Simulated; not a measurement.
**The substitutional impurity Tl_Al in AlN (P6_3mc) at charge −2**

One charge state (−2) of a substitutional impurity in AlN (P6_3mc), run in a cell of 72 host atoms with 1 Al taken out and 1 Tl put in.

Calculated with an electronic-structure code; plane-wave PAW DFT, r2SCAN; relaxation and single points of a defect supercell at fixed charge in a uniform background.

## 1. The structure

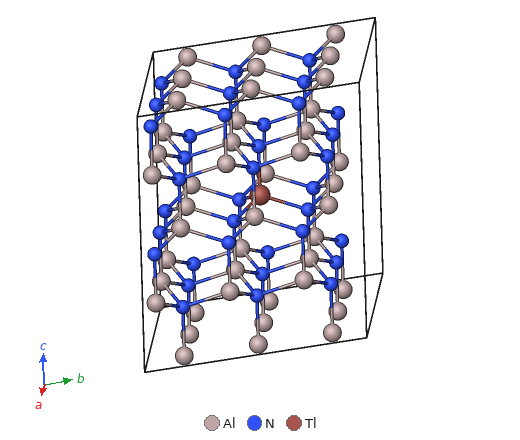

The cell as given, slightly off an axis (aluminium light grey, nitrogen blue, thallium brown). Some periodic images of atoms are drawn too.

The cell holds 72 atoms: 35 Al, 36 N and 1 Tl. Its edges and angles: a = 9.320 Å, b = 9.320 Å, c = 9.956 Å, α = 90.0°, β = 90.0°, γ = 120.0°. It derives from AlN (space group P6_3mc). Nearest the centre at fractional (0.444, 0.556, 0.500): Tl34 at 0.00 Å, N11 at 1.89 Å, N43 at 1.89 Å, N35 at 1.89 Å, N40 at 1.90 Å, Al9 at 3.07 Å, Al13 at 3.07 Å, Al41 at 3.07 Å. The cell carries charge −2.

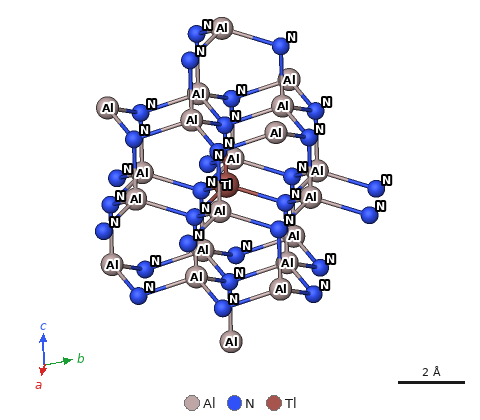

The atoms within 5 Å of the centre.

As a file:

```xyz
72
Lattice="9.3196 0.0000 0.0000 -4.6598 8.0710 0.0000 0.0000 0.0000 9.9565" Properties=species:S:1:pos:R:3 pbc="T T T"
Al    1.5533    0.8968    2.4852
Al    0.0000    1.7936    4.9743
N     1.5533    0.8968    4.3848
N     0.0000    1.7936    1.8957
Al    1.5533    0.8968    7.4634
Al    0.0000    1.7936    9.9525
N     1.5533    0.8968    9.3631
N     0.0000    1.7936    6.8739
Al    0.0000    3.5871    2.4852
Al   -1.5533    4.4839    4.9743
N     0.0000    3.5871    4.3848
N    -1.5533    4.4839    1.8957
Al    0.0000    3.5871    7.4634
Al   -1.5533    4.4839    9.9525
N     0.0000    3.5871    9.3631
N    -1.5533    4.4839    6.8739
Al   -1.5533    6.2774    2.4852
Al   -3.1065    7.1742    4.9743
N    -1.5533    6.2774    4.3848
N    -3.1065    7.1742    1.8957
Al   -1.5533    6.2774    7.4634
Al   -3.1065    7.1742    9.9525
N    -1.5533    6.2774    9.3631
N    -3.1065    7.1742    6.8739
Al    4.6598    0.8968    2.4852
Al    3.1065    1.7936    4.9743
N     4.6598    0.8968    4.3848
N     3.1065    1.7936    1.8957
Al    4.6598    0.8968    7.4634
Al    3.1065    1.7936    9.9525
N     4.6598    0.8968    9.3631
N     3.1065    1.7936    6.8739
Al    3.1065    3.5871    2.4852
Tl    1.5533    4.4839    4.9743
N     3.1065    3.5871    4.3848
N     1.5533    4.4839    1.8957
Al    3.1065    3.5871    7.4634
Al    1.5533    4.4839    9.9525
N     3.1065    3.5871    9.3631
N     1.5533    4.4839    6.8739
Al    1.5533    6.2774    2.4852
Al    0.0000    7.1742    4.9743
N     1.5533    6.2774    4.3848
N     0.0000    7.1742    1.8957
Al    1.5533    6.2774    7.4634
Al    0.0000    7.1742    9.9525
N     1.5533    6.2774    9.3631
N     0.0000    7.1742    6.8739
Al    7.7663    0.8968    2.4852
Al    6.2130    1.7936    4.9743
N     7.7663    0.8968    4.3848
N     6.2130    1.7936    1.8957
Al    7.7663    0.8968    7.4634
Al    6.2130    1.7936    9.9525
N     7.7663    0.8968    9.3631
N     6.2130    1.7936    6.8739
Al    6.2130    3.5871    2.4852
Al    4.6598    4.4839    4.9743
N     6.2130    3.5871    4.3848
N     4.6598    4.4839    1.8957
Al    6.2130    3.5871    7.4634
Al    4.6598    4.4839    9.9525
N     6.2130    3.5871    9.3631
N     4.6598    4.4839    6.8739
Al    4.6598    6.2774    2.4852
Al    3.1065    7.1742    4.9743
N     4.6598    6.2774    4.3848
N     3.1065    7.1742    1.8957
Al    4.6598    6.2774    7.4634
Al    3.1065    7.1742    9.9525
N     4.6598    6.2774    9.3631
N     3.1065    7.1742    6.8739
```

The host's dielectric constants go in as inputs: (4.49, 4.49, 4.72) for the electrons alone, (8.15, 8.15, 9.65) with the ions, computed on the host (DFPT, PBEsol, on the r2SCAN cell), and a cell off the functional's own equilibrium shifts the ionic part.

The cell's shortest repeat is 9.3 Å.

## 2. Geometry, r2SCAN

Each atom starts 0.05 Å or so off its site in a random direction: a symmetric start keeps its symmetry, and would miss off-centre moves and Jahn–Teller distortions. Forces are taken at one point at (¼, ¼, ¼). The cell holds 2 electrons more than the neutral one, with a uniform background that keeps it neutral on the whole.

The input, qm2.relax/input.yaml:

```yaml
crystal:
  lattice:
    - [9.31956554, 9.0e-08, 0.0]
    - [-4.65978284, 8.07098046, 0.0]
    - [0.0, 0.0, 9.95647772]
  atoms:
    - { symbol: Al, position: [0.22222222, 0.11111111, 0.24960167] }
    - { symbol: Al, position: [0.11111111, 0.22222222, 0.49960167] }
    - { symbol: "N", position: [0.22222222, 0.11111111, 0.44039833] }
    - { symbol: "N", position: [0.11111111, 0.22222222, 0.19039833] }
    - { symbol: Al, position: [0.22222222, 0.11111111, 0.74960167] }
    - { symbol: Al, position: [0.11111111, 0.22222222, 0.99960167] }
    - { symbol: "N", position: [0.22222222, 0.11111111, 0.94039833] }
    - { symbol: "N", position: [0.11111111, 0.22222222, 0.69039833] }
    - { symbol: Al, position: [0.22222222, 0.44444444, 0.24960167] }
    - { symbol: Al, position: [0.11111111, 0.55555556, 0.49960167] }
    - { symbol: "N", position: [0.22222222, 0.44444444, 0.44039833] }
    - { symbol: "N", position: [0.11111111, 0.55555556, 0.19039833] }
    - { symbol: Al, position: [0.22222222, 0.44444444, 0.74960167] }
    - { symbol: Al, position: [0.11111111, 0.55555556, 0.99960167] }
    - { symbol: "N", position: [0.22222222, 0.44444444, 0.94039833] }
    - { symbol: "N", position: [0.11111111, 0.55555556, 0.69039833] }
    - { symbol: Al, position: [0.22222222, 0.77777778, 0.24960167] }
    - { symbol: Al, position: [0.11111111, 0.88888889, 0.49960167] }
    - { symbol: "N", position: [0.22222222, 0.77777778, 0.44039833] }
    - { symbol: "N", position: [0.11111111, 0.88888889, 0.19039833] }
    - { symbol: Al, position: [0.22222222, 0.77777778, 0.74960167] }
    - { symbol: Al, position: [0.11111111, 0.88888889, 0.99960167] }
    - { symbol: "N", position: [0.22222222, 0.77777778, 0.94039833] }
    - { symbol: "N", position: [0.11111111, 0.88888889, 0.69039833] }
    - { symbol: Al, position: [0.55555556, 0.11111111, 0.24960167] }
    - { symbol: Al, position: [0.44444444, 0.22222222, 0.49960167] }
    - { symbol: "N", position: [0.55555556, 0.11111111, 0.44039833] }
    - { symbol: "N", position: [0.44444444, 0.22222222, 0.19039833] }
    - { symbol: Al, position: [0.55555556, 0.11111111, 0.74960167] }
    - { symbol: Al, position: [0.44444444, 0.22222222, 0.99960167] }
    - { symbol: "N", position: [0.55555556, 0.11111111, 0.94039833] }
    - { symbol: "N", position: [0.44444444, 0.22222222, 0.69039833] }
    - { symbol: Al, position: [0.55555556, 0.44444444, 0.24960167] }
    - { symbol: Tl, position: [0.44444444, 0.55555556, 0.49960167] }
    - { symbol: "N", position: [0.55555556, 0.44444444, 0.44039833] }
    - { symbol: "N", position: [0.44444444, 0.55555556, 0.19039833] }
    - { symbol: Al, position: [0.55555556, 0.44444444, 0.74960167] }
    - { symbol: Al, position: [0.44444444, 0.55555556, 0.99960167] }
    - { symbol: "N", position: [0.55555556, 0.44444444, 0.94039833] }
    - { symbol: "N", position: [0.44444444, 0.55555556, 0.69039833] }
    - { symbol: Al, position: [0.55555556, 0.77777778, 0.24960167] }
    - { symbol: Al, position: [0.44444444, 0.88888889, 0.49960167] }
    - { symbol: "N", position: [0.55555556, 0.77777778, 0.44039833] }
    - { symbol: "N", position: [0.44444444, 0.88888889, 0.19039833] }
    - { symbol: Al, position: [0.55555556, 0.77777778, 0.74960167] }
    - { symbol: Al, position: [0.44444444, 0.88888889, 0.99960167] }
    - { symbol: "N", position: [0.55555556, 0.77777778, 0.94039833] }
    - { symbol: "N", position: [0.44444444, 0.88888889, 0.69039833] }
    - { symbol: Al, position: [0.88888889, 0.11111111, 0.24960167] }
    - { symbol: Al, position: [0.77777778, 0.22222222, 0.49960167] }
    - { symbol: "N", position: [0.88888889, 0.11111111, 0.44039833] }
    - { symbol: "N", position: [0.77777778, 0.22222222, 0.19039833] }
    - { symbol: Al, position: [0.88888889, 0.11111111, 0.74960167] }
    - { symbol: Al, position: [0.77777778, 0.22222222, 0.99960167] }
    - { symbol: "N", position: [0.88888889, 0.11111111, 0.94039833] }
    - { symbol: "N", position: [0.77777778, 0.22222222, 0.69039833] }
    - { symbol: Al, position: [0.88888889, 0.44444444, 0.24960167] }
    - { symbol: Al, position: [0.77777778, 0.55555556, 0.49960167] }
    - { symbol: "N", position: [0.88888889, 0.44444444, 0.44039833] }
    - { symbol: "N", position: [0.77777778, 0.55555556, 0.19039833] }
    - { symbol: Al, position: [0.88888889, 0.44444444, 0.74960167] }
    - { symbol: Al, position: [0.77777778, 0.55555556, 0.99960167] }
    - { symbol: "N", position: [0.88888889, 0.44444444, 0.94039833] }
    - { symbol: "N", position: [0.77777778, 0.55555556, 0.69039833] }
    - { symbol: Al, position: [0.88888889, 0.77777778, 0.24960167] }
    - { symbol: Al, position: [0.77777778, 0.88888889, 0.49960167] }
    - { symbol: "N", position: [0.88888889, 0.77777778, 0.44039833] }
    - { symbol: "N", position: [0.77777778, 0.88888889, 0.19039833] }
    - { symbol: Al, position: [0.88888889, 0.77777778, 0.74960167] }
    - { symbol: Al, position: [0.77777778, 0.88888889, 0.99960167] }
    - { symbol: "N", position: [0.88888889, 0.77777778, 0.94039833] }
    - { symbol: "N", position: [0.77777778, 0.88888889, 0.69039833] }
  host:
    repeats: [3, 3, 2]
    atoms:
      - { symbol: Al, position: [0.66666667, 0.33333333, 0.49920333] }
      - { symbol: Al, position: [0.33333333, 0.66666667, 0.99920333] }
      - { symbol: "N", position: [0.66666667, 0.33333333, 0.88079667] }
      - { symbol: "N", position: [0.33333333, 0.66666667, 0.38079667] }
total_charge: -2
basis:
  ecutwfc: 500
  xc_grid: 2
hamiltonian:
  xc: r2scan
  pseudopotentials: { kind: paw, paw: { folder: soft_1 } }
kpoints:
  mp_grid: { grid: [1, 1, 1], shift: [0.25, 0.25, 0.25] }
scf:
  occupations: { method: fixed }
  max_iter: 60
output:
  forces: true
  charged_corrections:
    epsilon: [4.49, 4.49, 4.72]
    static_epsilon: [8.15, 8.15, 9.65]
    defect_position: [0.444444, 0.555556, 0.499602]
relax:
  f_tol: 0.02
  max_steps: 80
  random_displacement: { amplitude: 0.05, seed: 4936 }
checkpoint:
  write: "../qm2.relax.run"
  compress: false
  write_wavefunctions: true
  write_every: 100000
```

The run is started by

```sh
$ dft run input.yaml --threads 4 --pin off --max-ram 15073MiB --backend cpu --events-out ev --progress --plain --runs-dir out
```

Numbers of over 12 decimals in the logs are rounded to 6 here.

Log:

```text
[... repeated set-up lines and file paths are left out, and long positions are rounded to six places ...]
Engine: dft, aarch64-unknown-linux-gnu
Pseudopotentials: kind: paw
Pseudopotential: Al, paw, valence charge 3, recommended cutoff 500 eV (meta_gga), soft_1/Al.paw
Pseudopotential: N, paw, valence charge 5, recommended cutoff 500 eV (meta_gga), soft_1/N.paw
Pseudopotential: Tl, paw, valence charge 13, recommended cutoff 500 eV (meta_gga), soft_1/Tl.paw
Functional definition: r2SCAN
  parameter k0 = 0.174
  parameter k1 = 0.065
  parameter a1 = 4.9479
  exchange = r2scan_x(k0 = k0, k1 = k1, a1 = a1)
  correlation = r2scan_c
Crystal: 72 atoms, lattice volume = 748.907 Å³
Basis set: ecut = 500 eV, 18913 PW (Γ), exchange–correlation on 144×144×150 points (8 copies of the dense FFT grid, shifted against one another)
Bands: 222, of which v1, the nominal top of the filled ones, is band 150 counted from 1 (149 counted from 0)
Symmetry: 1 space group operations
k-points: 1
Non-local potential: Al, projectors of the file, l = 0: 2, l = 1: 2, l = 2: 1
Non-local potential: N, projectors of the file, l = 0: 2, l = 1: 2, l = 2: 1
Non-local potential: Tl, projectors of the file, l = 0: 2, l = 1: 2, l = 2: 2, l = 3: 1
PAW form: soft (Blöchl's): semilocal exchange-correlation on the pseudo side does not see the compensation charge
PAW frozen core: Al, regenerated for the run's functional (the file was generated under x = pbe(κ = 0.804, μ = 0.219515), c = pbe(β = 0.066725))
PAW frozen core: N, regenerated for the run's functional (the file was generated under x = pbe(κ = 0.804, μ = 0.219515), c = pbe(β = 0.066725))
PAW frozen core: Tl, regenerated for the run's functional (the file was generated under x = pbe(κ = 0.804, μ = 0.219515), c = pbe(β = 0.066725))
PAW one-centre angular grid: Al, 302 points (default); XC on 160 Gauss nodes
PAW one-centre angular grid: N, 302 points (default); XC on 160 Gauss nodes
PAW one-centre angular grid: Tl, 590 points (default); XC on 160 Gauss nodes
Initial density: superposition of atomic densities (chi_scale 0.1, normalization cell, long waves kept (reshape's long-wave potential 0.36 eV rms))
Initial wavefunctions: pseudopotential atomic-orbital guess
Functional: x = r2scan, c = r2scan; τ floored in thin density (d = 2e-4 eV/Å³)
SCF iter   1: F=—  HF=-44342.107493 eV  |F-HF|=—  |Δ(HF+E_count)|=         —  Δρ=1.28e-1  dr2=1.55e2  dr2_τ=1.89e1  ethr=3.10e-3  ⟨swp⟩=4.0  Hψ=760  notcnv=0  defer=67
preconditioner: auto → Resta (q_TF=auto, 2.342 Å⁻¹)  ε∞=3.3  [insulator: Δε(μ)=1.049 eV  Ē_g=15.375 eV  n_scr=162 (ndim 8)  ℏωp=23.5 eV  f_vac=0.000  ε∞_Penn≈3.3]
SCF iter   2: F=—  HF=-44305.779533 eV  |F-HF|=—  |Δ(HF+E_count)|=    3.63e1  Δρ=4.57e-2  dr2=1.07e1  dr2_τ=3.37e0  ethr=3.10e-3  ⟨swp⟩=4.0  Hψ=486  notcnv=0  defer=65
SCF iter   3: F=—  HF=-44309.138637 eV  |F-HF|=—  |Δ(HF+E_count)|=    3.36e0  Δρ=2.33e-2  dr2=2.67e0  dr2_τ=1.51e-1  ethr=3.10e-3  ⟨swp⟩=3.0  Hψ=328  notcnv=0  defer=69
SCF iter   4: F=—  HF=-44309.543642 eV  |F-HF|=—  |Δ(HF+E_count)|=   4.05e-1  Δρ=8.35e-3  dr2=1.29e0  dr2_τ=5.00e-2  ethr=8.90e-4  ⟨swp⟩=3.0  Hψ=270  notcnv=0  defer=70
SCF iter   5: F=—  HF=-44309.427867 eV  |F-HF|=—  |Δ(HF+E_count)|=   1.16e-1  Δρ=2.41e-3  dr2=1.03e-1  dr2_τ=2.54e-3  ethr=4.30e-4  ⟨swp⟩=2.0  Hψ=234  notcnv=0  defer=70
SCF iter   6: F=—  HF=-44309.425201 eV  |F-HF|=—  |Δ(HF+E_count)|=   2.67e-3  Δρ=1.32e-3  dr2=2.54e-2  dr2_τ=9.64e-4  ethr=3.42e-5  ⟨swp⟩=4.0  Hψ=272  notcnv=0  defer=70
SCF iter   7: F=—  HF=-44309.423420 eV  |F-HF|=—  |Δ(HF+E_count)|=   1.78e-3  Δρ=5.71e-4  dr2=4.33e-3  dr2_τ=1.06e-4  ethr=8.47e-6  ⟨swp⟩=3.0  Hψ=270  notcnv=0  defer=70
SCF iter   8: F=—  HF=-44309.423111 eV  |F-HF|=—  |Δ(HF+E_count)|=   3.09e-4  Δρ=1.86e-4  dr2=4.47e-4  dr2_τ=2.31e-5  ethr=1.44e-6  ⟨swp⟩=3.0  Hψ=374  notcnv=0  defer=70
[...]
relax step  10: F+E_penalty+E_count = -44318.31812334 eV  Δ(F+E_penalty+E_count) = +4.398e-4 eV  max|allowed force component| = 5.089e-2 eV/Å  Δτ_max = 0.0062 Å  (6 SCF iters, rejected (line search))
relax step  11: F+E_penalty+E_count = -44318.31925092 eV  Δ(F+E_penalty+E_count) = -6.878e-4 eV  max|allowed force component| = 6.206e-3 eV/Å  Δτ_max = 0.0030 Å  (6 SCF iters, accepted)
NSCF: frozen V_eff on 1 k-points
[...]
SCF 12 converged in 2 iterations: F = -44318.319251 eV  dr2 = 2.98e-9
NSCF: frozen V_eff on 1 k-points
[...]
SCF converged after 2 iterations
Free energy (F): -44318.319251 eV
Harris-Foulkes:  -44318.319251 eV  (|F-HF|=1.39e-9)
Internal energy: -44318.319251 eV  (E = F + TS)
E sigma→0 (E₀):  -44318.319251 eV
Fermi energy:    10.288335 eV
--- Per-component energies (eV) ---
  E_band       = 492.024268
  E_kinetic    = 5977.443715
  E_local      = -8499.779815  (includes V_loc(G=0)·N_el)
  E_nonlocal   = 1887.264830
  E_hartree    = 3205.595896
  E_xc         = -3633.408878
  E_vxc        = -4385.817017  (∫ρ·V_xc dr)
  E_paw        = -31521.420371  (= ΣΔE_a)
  E_vpaw       = -1134.621395  (= ΣTr[D̂ρ^β])
  E_aug_tail   = 0.000330  (compensation charges beyond the density's cutoff)
  E_vtau       = 236.341866  (kinetic-family band-sum trace: ∫τ·v_τ [+ j·A + Jᵃ·Aᵃ] dr)
  E_ewald      = -11731.886396
  E_core_change = -2.128563  (= ΣΔE_core)
  E_smearing   = -0.000000  (= −TS)
  E_closure    = 0.000000  (closes the sum)
  E_deformation_potential = -35.040588  (in the stress; not in F)
  Σ components = -44318.319251   (vs F -44318.319251, Δ=0.00e0)
--- Forces (eV/Å), atoms counted from 1 ---
  atom   1  Al    -0.00009625    -0.00034163    -0.00279849
  atom   2  Al    -0.00190112     0.00151868    -0.00010883
  [... 6 atoms left out ...]
  atom   9  Al     0.00013298    -0.00088952     0.00564819
  [... 1 atom left out ...]
  atom  11  N     -0.00058173     0.00171203     0.00106079
  [... 1 atom left out ...]
  atom  13  Al     0.00062476    -0.00023060    -0.00311195
  [... 20 atoms left out ...]
  atom  34  Tl    -0.00040576     0.00315151     0.00086925
  atom  35  N      0.00146687     0.00004387     0.00086015
  [... 1 atom left out ...]
  atom  37  Al    -0.00161644     0.00099613    -0.00317656
  [... 2 atoms left out ...]
  atom  40  N      0.00058255    -0.00617536     0.00432210
  atom  41  Al    -0.00021498     0.00074790     0.00437356
  [... 1 atom left out ...]
  atom  43  N     -0.00049257    -0.00168020     0.00107113
  [... 1 atom left out ...]
  atom  45  Al     0.00043088     0.00177775    -0.00430219
  [... 27 atoms left out ...]
  max |Σ_I F_I| component: 2.48e-2 eV/Å
--- Charged-cell corrections in eV (Makov–Payne, q = -2.000 e, ε = [8.150, 8.150, 9.650]) ---
  F (periodic)     = -44318.319251  (uncorrected; the corrections below are reported, never added to it)
  E_corr1          = +1.051110  (monopole, q²α_M/2ε̄L, of the cell on which ε is isotropic)
  F Makov-Payne    = -44317.268141  (F + E_corr1; no measured alignment; for a localised charge, not one spread in a band: unchecked)
  no potential alignment in this run, which stands beside a crystal: run the host's input off dft write-host-input, and read the two finished runs by dft place-levels (neither reads a slab, a wire or a sheet, whose cell leaves a vacuum)
--- Band table (eV) ---
  k-point 0: bands = ["-8.6032", "-8.3128", "-8.2216", "-8.1226", [... 214 left out ...] "18.2838", "18.4383", "18.5201", "18.7034"]
--- Relaxed structure (11 steps of the walk, 10 accepted, 0 SCFs on fresh bases) ---
  F+E_penalty+E_count = -44318.31925092 eV   max|allowed force component| = 6.206e-3 eV/Å
  atoms:
    - { symbol: Al, position: [0.221710, 0.110268, 0.250177] }
    - { symbol: Al, position: [0.109972, 0.223487, 0.497677] }
    [... 6 atoms left out ...]
    - { symbol: Al, position: [0.219632, 0.442851, 0.238143] }
    [... 1 atom left out ...]
    - { symbol: N, position: [0.183271, 0.424570, 0.418934] }
    [... 1 atom left out ...]
    - { symbol: Al, position: [0.219141, 0.442764, 0.761292] }
    [... 20 atoms left out ...]
    - { symbol: Tl, position: [0.443049, 0.556170, 0.516938] }
    - { symbol: N, position: [0.572689, 0.426585, 0.419933] }
    [... 1 atom left out ...]
    - { symbol: Al, position: [0.556589, 0.442716, 0.761405] }
    [... 2 atoms left out ...]
    - { symbol: N, position: [0.444282, 0.555045, 0.780150] }
    - { symbol: Al, position: [0.556488, 0.779697, 0.238181] }
    [... 1 atom left out ...]
    - { symbol: N, position: [0.574797, 0.815992, 0.418977] }
    [... 1 atom left out ...]
    - { symbol: Al, position: [0.556590, 0.780203, 0.761290] }
    [... 27 atoms left out ...]
```

Elapsed: 2.3 min, on 4 threads of Arm Neoverse V2, shared host; peak memory 1.7 GiB; 9 min of CPU time.

The steps of the relaxation:

| step | energy less that of the first step (eV) | largest force component (eV/Å) |
| --- | --- | --- |
| 1 | 0.0000 | 7.9111 |
| 2 | -4.9077 | 4.2033 |
| 3 | -7.6732 | 2.9072 |
| 4 | -8.4810 | 1.1431 |
| 5 | -8.7774 | 0.5976 |
| 6 | -8.8722 | 0.4201 |
| 7 | -8.8920 | 0.2901 |
| 8 | -8.8954 | 0.0385 |
| 9 | -8.8954 | 0.0384 |
| 10 | -8.8950 | 0.0509 |
| 11 | -8.8961 | 0.0062 |

Relaxation step 10 was tried and not accepted.

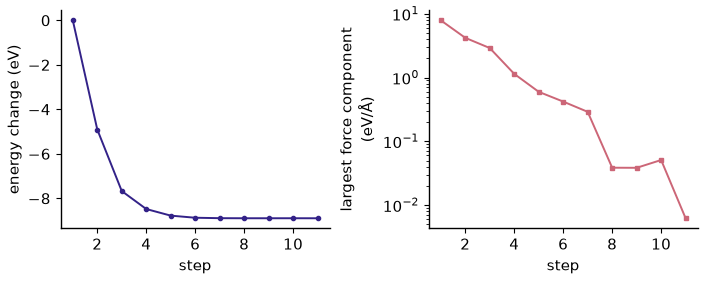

Energy and largest force along the relaxation.

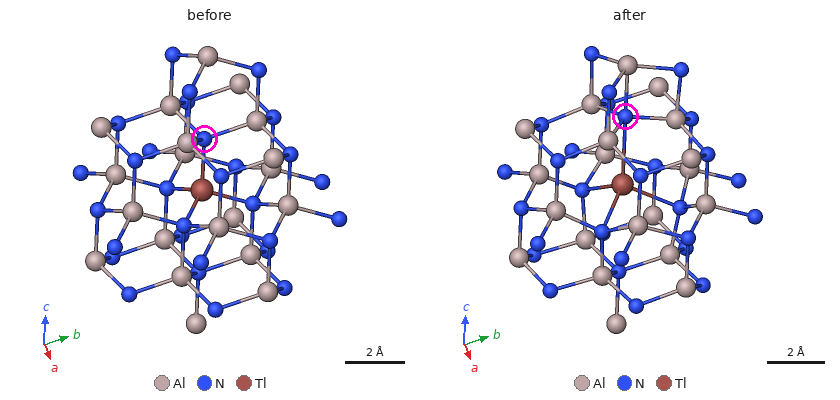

Before and after: the atoms that start within 5 Å of the centre. N40, which moves most, is ringed if it is among them.

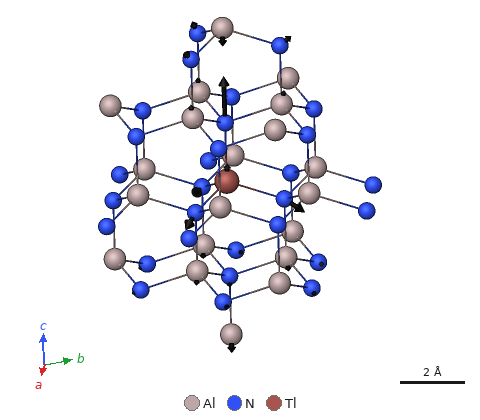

Displacements in the relaxation from the typed sites near the centre, exaggerated, the mean shift taken out; the longest in the cell stands for 0.89 Å.

The atoms that moved most (Å, from the sites as typed, ahead of the random displacement, the mean shift of all atoms taken out):

```
atom      dx      dy      dz  length
 N40   0.003  -0.001   0.890   0.890
 N11  -0.269  -0.158  -0.218   0.380
 N43   0.003   0.311  -0.217   0.379
 N35   0.245  -0.141  -0.208   0.351
Al38   0.001   0.000  -0.215   0.215
 N15  -0.117  -0.064   0.113   0.175
 N47  -0.003   0.133   0.113   0.175
 N39   0.113  -0.065   0.113   0.172
```

The largest force component ends at 0.0062 eV/Å, within the tolerance of 0.02 eV/Å. The energy fell by 8.90 eV, counted from the randomly displaced start.

Neighbours of Tl34 at the end:

| atom | distance (Å) |
| --- | --- |
| N35 | 2.304 |
| N11 | 2.313 |
| N43 | 2.313 |
| N40 | 2.621 |
| Al13 | 3.031 |
| Al45 | 3.031 |
| Al37 | 3.046 |
| Al42 | 3.094 |
| Al10 | 3.094 |
| Al2 | 3.108 |
| Al66 | 3.110 |
| Al26 | 3.118 |
| Al58 | 3.118 |

(Part 1 of 2 ends here.)

[Logs are printed without paths, hosts, clocks, repeated set-up lines and the standing remarks that a program may print on its own settings, such as how far it seeks lower states.]

[Hosts, paths, dates, database ids (printed as entryN), source tags and the programs' standing remarks are cut or masked in the printed files.]

[A defect's name tells the site on which it was built; relaxed atoms can leave that site.]

[For some hosts the program warned that the k-mesh of the response run may be too coarse for force constants and the static dielectric constant; such warnings are not shown here.]
